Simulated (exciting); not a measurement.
# The La L₃ absorption edge of LaGaO₃: the core exciton

LaGaO₃, cubic, space group Pm3̄m (No. 221); a = 3.913 Å. The absorbing La atom has 12 O at 2.77 Å as nearest neighbours. The all-electron program exciting solved the Bethe–Salpeter equation for the La L₃ edge on LDA bands, with 34 empty bands on 3 × 3 × 3 k-points and a Lorentzian half width of 1.71 eV. One curve leaves out the interaction between the excited electron and the core hole.

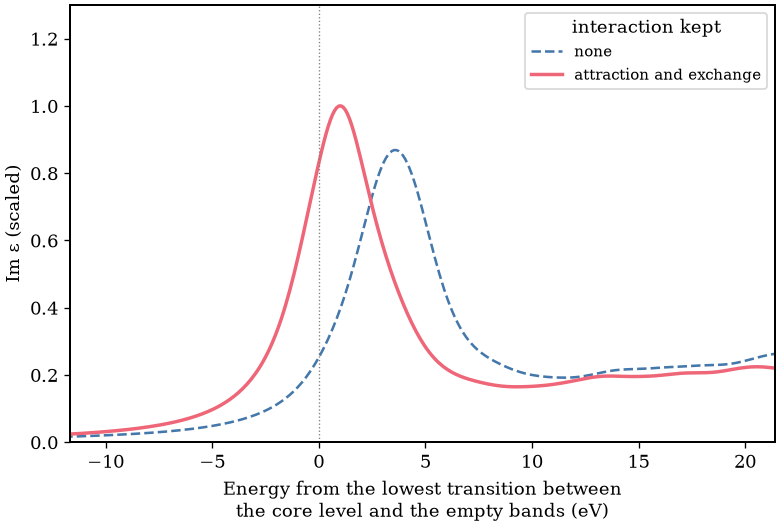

In the range drawn the curve without any interaction is highest at 3.6 eV, the one with the full interaction at 1.0 eV. Of the absorption drawn, the part below 3 eV rises from 28 to 53 %: the attraction between the electron and the hole moves weight down. The first bright line lies 0.5 eV below the plot's zero: there the electron is bound to the core hole, though the broadening merges the line with its neighbours. On 27 k-points such energies aren't converged. Leaving out the exchange part of the interaction changes the curve by at most 1 % of its height. Fine structure above the first lines is partly a ripple of the mesh. The structure is taken as given: this run doesn't tell whether it is the form that the compound takes at room conditions.

Values given without a source come from calculations.

Measured cost of this study's runs, whether or not they are used above (exciting, LDA, LAPW, LaGaO3, 5 atoms), on shared hosts:

| run | k-mesh | empty bands | hardware | runs | wall time |
| --- | --- | --- | --- | --- | --- |
| SCF | 4×4×4 | – | 2 MPI ranks of Arm Neoverse V2 | 2 | 69 to 78 s each |
| core-level BSE | 3×3×3 | 34 | 2 MPI ranks of Arm Neoverse V2 | 1 | 15 min |
| independent-particle core spectrum, from stored matrix elements | 3×3×3 | 34 | 2 threads of Arm Neoverse V2 | 1 | 3 s |
| core-level BSE without exchange, from stored matrix elements | 3×3×3 | 34 | 2 threads of Arm Neoverse V2 | 1 | 34 s |

Each time is that of one step. Some steps read the files of earlier runs, which need not all be listed here.
